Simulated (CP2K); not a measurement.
# C4H4 (1-buten-3-yne) at PBE0/TZV2P-MOLOPT-PBE0-GTH (core potential)

What is the energy change on altering one bond length of C4H4 (1-buten-3-yne) at PBE0/TZV2P-MOLOPT-PBE0-GTH (core potential)? 

The calculation is run with CP2K 2026.2.

**The experiment to reproduce.**

From NIST CCCBDB, for the gas: dipole moment 0.22 D.

The runs below are set against these values where they give the same quantity.

## Step 1: The system as given

The species is C4H4 (8 atoms), meant as a singlet with charge 0. SMILES: `C#CC=C`. Geometry: relaxed at PBE0-D4/def2-TZVP.

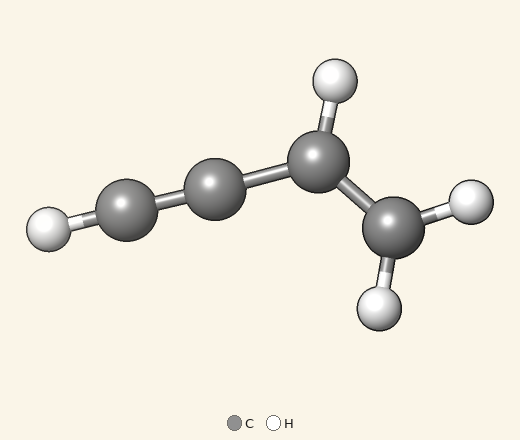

The structure, seen from a chosen angle (carbon grey, hydrogen white).

## Step 2: A single-point energy at PBE0/TZV2P-MOLOPT-PBE0-GTH (core potential)

qs.inp

```
&GLOBAL
  PROJECT_NAME qs
  RUN_TYPE ENERGY
  PRINT_LEVEL MEDIUM
&END

&FORCE_EVAL
  METHOD QS
  &DFT
    BASIS_SET_FILE_NAME BASIS_MOLOPT_UZH
    BASIS_SET_FILE_NAME BASIS_ADMM_UZH
    POTENTIAL_FILE_NAME POTENTIAL_UZH
    CHARGE 0
    MULTIPLICITY 1
    &QS
      METHOD GPW
      EPS_DEFAULT 1.0E-10
    &END
    &MGRID
      CUTOFF 400
      REL_CUTOFF 50
      NGRIDS 4
    &END
    &POISSON
      PERIODIC NONE
      POISSON_SOLVER MULTIPOLE
    &END
    &SCF
      SCF_GUESS ATOMIC
      EPS_SCF 1.0E-06
      MAX_SCF 150
      ADDED_MOS 10
      &DIAGONALIZATION
        ALGORITHM STANDARD
      &END
      &MIXING
        METHOD DIRECT_P_MIXING
        ALPHA 0.4
      &END
    &END
    &XC
      &XC_FUNCTIONAL
        &PBE
          SCALE_X 0.75
          SCALE_C 1.0
        &END
      &END
      &HF
        FRACTION 0.25
        &SCREENING
          EPS_SCHWARZ 1.0E-09
          SCREEN_ON_INITIAL_P F
        &END
        &INTERACTION_POTENTIAL
          POTENTIAL_TYPE COULOMB
        &END
        &MEMORY
          MAX_MEMORY 1050
        &END
      &END
    &END
    &AUXILIARY_DENSITY_MATRIX_METHOD
      ADMM_TYPE ADMMS
      EXCH_CORRECTION_FUNC PBEX
    &END
    &PRINT
      &MOMENTS
        PERIODIC F
        REFERENCE COM
        MAX_MOMENT 1
      &END
      &MO ON
        ENERGIES T
        OCCUPATION_NUMBERS T
        NDIGITS 6
        &EACH
          QS_SCF 0
        &END
        ADD_LAST NUMERIC
      &END
      &HIRSHFELD OFF
      &END
    &END
  &END
  &SUBSYS
    &CELL
      ABC [angstrom] 10.1 11.2 9.4
      PERIODIC NONE
    &END
    &COORD
      UNIT bohr
      C     -2.0624660     2.9861452    -1.6900577
      C     -0.6507461     1.5798110    -0.5954527
      C      1.0531633    -0.0188595     0.7160739
      C      0.8458981    -2.5251654     0.8200089
      H     -3.3207590     4.2163380    -2.6633422
      H      2.6072929     0.9179156     1.6786626
      H      2.2102615    -3.6457919     1.8543316
      H     -0.6826447    -3.5103741    -0.1202055
    &END
    &TOPOLOGY
      &CENTER_COORDINATES
      &END
    &END
    &KIND C
      BASIS_SET ORB TZV2P-MOLOPT-PBE0-GTH-q4
      BASIS_SET AUX_FIT admm-tzp-q4
      POTENTIAL GTH-PBE0-q4
    &END
    &KIND H
      BASIS_SET ORB TZV2P-MOLOPT-PBE0-GTH-q1
      BASIS_SET AUX_FIT admm-tzp-q1
      POTENTIAL GTH-PBE0-q1
    &END
  &END
&END
```

On the command line:

```bash
$ OMP_NUM_THREADS=1 cp2k.psmp qs.inp > qs.out
```

Output, shortened:

```text
CP2K| version string:                                       CP2K version 2026.2
[...]
 GLOBAL| Method name                                                        CP2K
[...]
 GLOBAL| Run type                                                         ENERGY
[...]
 DFT| Spin restricted Kohn-Sham (RKS) calculation                            RKS
 DFT| Multiplicity                                                             1
[...]
 DFT| Charge                                                                   0
[...]
 FUNCTIONAL| PBE:
 QS| Method:                                                                 GPW
[...]
 QS| Density cutoff [a.u.]:                                                200.0
[...]
 QS| Relative density cutoff [a.u.]:                                        25.0
[...]
                             - Atoms:                                          8
[...]
                             - Spherical basis functions:                    172
[...]
 Number of electrons:                                                         20
[...]
     1 P_Mix/Diag. 0.40E+00    3.6     1.08625444       -23.4950505611 -2.35E+01
[...]
    17 DIIS/Diag.  0.48E-06    2.8     0.00000032       -25.0328201971 -4.37E-12
  *** SCF run converged in    17 steps ***
[...]
  Overlap energy of the core charge distribution:               0.00001925149437
  Self energy of the core charge distribution:                -58.70437543654854
  Core Hamiltonian energy:                                     18.42060091790457
  Hartree energy:                                              23.51903233815753
  Exchange-correlation energy:                                 -6.37960835698781
  Hartree-Fock Exchange energy:                                -1.88848891116567
  Total energy:                                               -25.03282019714555
[...]
                     Mulliken Population Analysis
 #  Atom  Element  Kind  Atomic population                           Net charge
       1     C        1          4.113063                             -0.113063
       2     C        1          4.006210                             -0.006210
       3     C        1          4.108196                             -0.108196
       4     C        1          4.089300                             -0.089300
       5     H        2          0.904671                              0.095329
       6     H        2          0.922631                              0.077369
       7     H        2          0.931445                              0.068555
       8     H        2          0.924483                              0.075517
 # Total charge                             20.000000                 -0.000000
[...]
  Dipole moment [Debye]
    X=  0.2161435E+00 Y= -0.3688550E+00 Z=  0.1830506E+00  Total=      0.4650586
 ENERGY| Total FORCE_EVAL ( QS ) energy [hartree]            -25.032820197145547
[...]
```

Run time: 50 s. Hardware: 1 thread of Arm Neoverse V1, shared host; peak memory 1 GiB.

## Step 3: The distorted shape at the same level

molecule.inp

```
&FORCE_EVAL
 METHOD QUICKSTEP
 &DFT
  BASIS_SET_FILE_NAME BASIS_MOLOPT_UZH
  BASIS_SET_FILE_NAME BASIS_ADMM_UZH
  POTENTIAL_FILE_NAME POTENTIAL_UZH
  &QS
   METHOD GPW
   EPS_DEFAULT 1.0E-10
  &END QS
  &MGRID
   CUTOFF 400
   REL_CUTOFF 50
   NGRIDS 4
  &END MGRID
  &POISSON
   PERIODIC NONE
   POISSON_SOLVER MULTIPOLE
  &END POISSON
  &SCF
   SCF_GUESS ATOMIC
   EPS_SCF 1.0E-06
   MAX_SCF 100
   ADDED_MOS 10
   &DIAGONALIZATION
    ALGORITHM STANDARD
   &END DIAGONALIZATION
   &MIXING
    METHOD DIRECT_P_MIXING
    ALPHA 0.4
   &END MIXING
  &END SCF
  &XC
   &XC_FUNCTIONAL
    &PBE
     SCALE_X 0.75
     SCALE_C 1.0
    &END PBE
   &END XC_FUNCTIONAL
   &HF
    FRACTION 0.25
    &SCREENING
     EPS_SCHWARZ 1.0E-09
    &END SCREENING
    &MEMORY
     MAX_MEMORY 1050
    &END MEMORY
   &END HF
  &END XC
  &AUXILIARY_DENSITY_MATRIX_METHOD
   ADMM_TYPE ADMMS
   EXCH_CORRECTION_FUNC PBEX
  &END AUXILIARY_DENSITY_MATRIX_METHOD
  &PRINT
   &MOMENTS
    PERIODIC F
    REFERENCE COM
    MAX_MOMENT 1
   &END MOMENTS
   &MO ON
    ENERGIES T
    OCCUPATION_NUMBERS T
    NDIGITS 6
    &EACH
     QS_SCF 0
    &END EACH
    ADD_LAST NUMERIC
   &END MO
   &HIRSHFELD OFF
   &END HIRSHFELD
  &END PRINT
 &END DFT
 &SUBSYS
  &CELL
   ABC 10.2 11.3 9.5
   PERIODIC NONE
  &END CELL
  &COORD
   C      4.247311     7.030408     4.108348
   C      4.994362     6.286209     4.687588
   C      5.896031     5.440229     5.381618
   C      5.786351     4.113948     5.436618
   H      3.481558     7.779062     3.516042
   H      6.718442     5.935948     5.890998
   H      6.508341     3.520939     5.983958
   H      4.977482     3.592599     4.939078
  &END COORD
  &KIND C
   BASIS_SET ORB TZV2P-MOLOPT-PBE0-GTH-q4
   BASIS_SET AUX_FIT admm-tzp-q4
   POTENTIAL GTH-PBE0-q4
  &END KIND
  &KIND H
   BASIS_SET ORB TZV2P-MOLOPT-PBE0-GTH-q1
   BASIS_SET AUX_FIT admm-tzp-q1
   POTENTIAL GTH-PBE0-q1
  &END KIND
 &END SUBSYS
&END FORCE_EVAL

&GLOBAL
 PROJECT_NAME molecule
 RUN_TYPE ENERGY
 PRINT_LEVEL MEDIUM
&END GLOBAL
```

On the command line:

```bash
$ OMP_NUM_THREADS=1 cp2k.psmp -i molecule.inp > molecule.out 2>&1
```

Output, shortened:

```text
CP2K| version string:                                       CP2K version 2026.2
[...]
 GLOBAL| Method name                                                        CP2K
[...]
 GLOBAL| Run type                                                         ENERGY
[...]
 DFT| Spin restricted Kohn-Sham (RKS) calculation                            RKS
 DFT| Multiplicity                                                             1
[...]
 DFT| Charge                                                                   0
[...]
 FUNCTIONAL| PBE:
 QS| Method:                                                                 GPW
[...]
 QS| Density cutoff [a.u.]:                                                200.0
[...]
 QS| Relative density cutoff [a.u.]:                                        25.0
[...]
                             - Atoms:                                          8
[...]
                             - Spherical basis functions:                    172
[...]
 Number of electrons:                                                         20
[...]
     1 P_Mix/Diag. 0.40E+00    3.6     1.21883690       -23.4721763911 -2.35E+01
[...]
    16 DIIS/Diag.  0.72E-06    2.8     0.00000056       -25.0182461723 -4.64E-12
  *** SCF run converged in    16 steps ***
[...]
  Overlap energy of the core charge distribution:               0.00001855876233
  Self energy of the core charge distribution:                -58.70437543654854
  Core Hamiltonian energy:                                     18.27511037331701
  Hartree energy:                                              23.62738003908959
  Exchange-correlation energy:                                 -6.34158550485390
  Hartree-Fock Exchange energy:                                -1.87479420206769
  Total energy:                                               -25.01824617230119
[...]
  Dipole moment [Debye]
    X=  0.1018479E+00 Y= -0.2480449E+00 Z=  0.9358874E-01  Total=      0.2840038
 ENERGY| Total FORCE_EVAL ( QS ) energy [hartree]            -25.018246172301190
[...]
```

It took 47 s on 1 thread of Arm Neoverse V1, shared host; peak memory 1 GiB.

## Step 4: Summary of results

Level: PBE0/TZV2P-MOLOPT-PBE0-GTH (core potential).

| quantity | value |
| --- | --- |
| first shape: total energy | -25.03282 Eh |
| first shape: dipole moment | 0.47 D |
| first shape: HOMO energy | -7.19 eV |
| first shape: LUMO energy | -0.98 eV |
| first shape: HOMO–LUMO gap | 6.21 eV |
| distorted shape: total energy | -25.01825 Eh |
| distorted shape: dipole moment | 0.28 D |
| distorted shape: HOMO energy | -7.16 eV |
| distorted shape: LUMO energy | -0.95 eV |
| distorted shape: HOMO–LUMO gap | 6.22 eV |
| energy change with the C1–H5 bond stretched from 1.064 to 1.224 Å | 0.397 eV |

What this shows: With the C1–H5 bond stretched from 1.064 to 1.224 Å the energy rises by 0.40 eV (38.3 kJ/mol). Experiment gives 0.22 D for the dipole moment (NIST CCCBDB), so the computed value is 0.25 D (111 %) too high.
